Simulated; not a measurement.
**Run report: Ti4HO2, single-point calculation (part 1 of 3)**

Ti4HO2 (slab, 7 atoms in the cell), computed with DFT PBE, scalar-relativistic, plane waves, PAW, PAW set soft_1, spin-polarised.

The structure derives from an entry of the Crystallography Open Database. Figures and captions count atoms from 1; the log counts them from 0 in places.

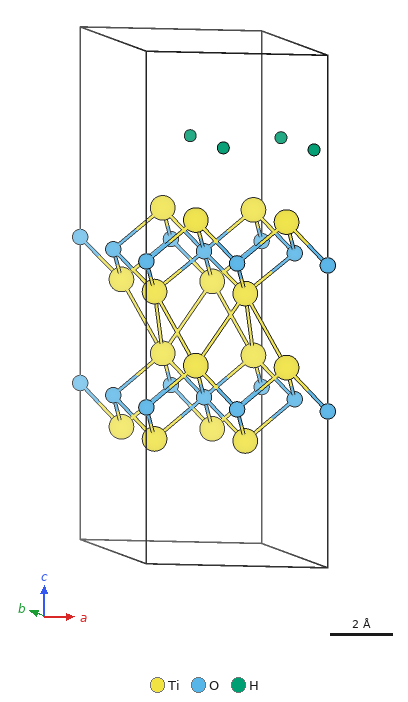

**Figure 1.** The structure (ball-and-stick view of the 2 × 2 repeat of the cell, with the vacuum cut short, seen slightly off an axis). An atom can appear more than once, as a periodic image.

**Input file**
```yaml
crystal:
  lattice:
    - [2.978856368, 0.0, 0.0]
    - [-1.489428184, 2.5797652889, 0.0]
    - [0.0, 0.0, 24.3294033481]
  atoms:
    - { symbol: Ti, position: [0.3333333333, 0.6666666667, 0.1644101149] }
    - { symbol: O, position: [0.0, 0.0, 0.2169928103] }
    - { symbol: Ti, position: [0.6666666667, 0.3333333333, 0.2695755056] }
    - { symbol: Ti, position: [0.3333333333, 0.6666666667, 0.3629772684] }
    - { symbol: O, position: [0.0, 0.0, 0.4136438293] }
    - { symbol: Ti, position: [0.6666666667, 0.3333333333, 0.4656671266] }
    - { symbol: H, position: [0.8888888889, 0.1111111111, 0.5671903725], spin: 1.0 }
basis:
  ecutwfc: 420
kpoints:
  mp_grid: { grid: [9, 9, 1] }
hamiltonian:
  xc: pbe
  pseudopotentials: { kind: paw, paw: { folder: soft_1 } }
scf:
  occupations: { method: gaussian, width: 0.1 }
output:
  forces: true
  eigenvalues: true
  populations: true
  write_density: true
  write_potential: true
  elf: true
  volumetric_format: npy
magnetization:
  spin_polarized: true
efield:
  axis: 3
  dipole_correction: true
  ramp_width: 0.04
```

Hardware: 2 threads of Intel Xeon (Granite Rapids), 32 GiB of memory available, shared host.

Launch command:
```bash
dft run input.yaml --threads 2 --pin off --max-ram 6144MiB --backend cpu --events-out ev --progress --plain --runs-dir out
```

**Output**
```
Engine: dft, x86_64-unknown-linux-gnu
Pseudopotentials: kind: paw
Pseudopotential: Ti, paw, valence charge 12, recommended cutoff 420 eV (normal), [file]
Pseudopotential: O, paw, valence charge 6, recommended cutoff 420 eV (normal), [file]
Pseudopotential: H, paw, valence charge 1, recommended cutoff 420 eV (normal), [file]
Functional definition: PBE
  parameter kappa = 0.804
  parameter beta = 0.06672455060314922
  exchange = pbe_x(kappa = kappa, mu = beta*pi^2/3)
  correlation = pbe_c(beta = beta)
Crystal: 7 atoms, lattice volume = 186.965 Å³
Basis set: ecut = 420 eV, 3597 PW (Γ), exchange–correlation on 40×40×360 points (8 copies of the dense FFT grid, shifted against one another)
Bands: 38, of which v1, the nominal top of the filled ones, is band 31 counted from 1 (30 counted from 0)
Symmetry: 2 space group operations
k-points: 25 of 81 (time reversal used)
Non-local potential: Ti, projectors of the file, l = 0: 3, l = 1: 2, l = 2: 3, l = 3: 1
Non-local potential: O, projectors of the file, l = 0: 2, l = 1: 2, l = 2: 1
Non-local potential: H, projectors of the file, l = 0: 2, l = 1: 1
PAW form: soft (Blöchl's): semilocal exchange-correlation on the pseudo side does not see the compensation charge
PAW one-centre angular grid: Ti, 590 points (default); XC on 64 Gauss nodes
PAW one-centre angular grid: O, 110 points (default); XC on 64 Gauss nodes
PAW one-centre angular grid: H, 110 points (default); XC on 64 Gauss nodes
Initial density: superposition of atomic densities (neutral atoms: chi_scale 0, normalization atom)
Starting moments: Σ|m| = 1 μB on 1 of 7 sites
Initial wavefunctions: pseudopotential atomic-orbital guess
Functional: x = pbe(κ = 0.804, μ = 0.2195149727645171), c = pbe(β = 0.06672455060314922)
```

Cost: the PBE single point behind this (7 atoms in its input) took 34 s on 2 threads of Intel Xeon 6975P-C (Granite Rapids). The machine was shared, and the program was a development build.
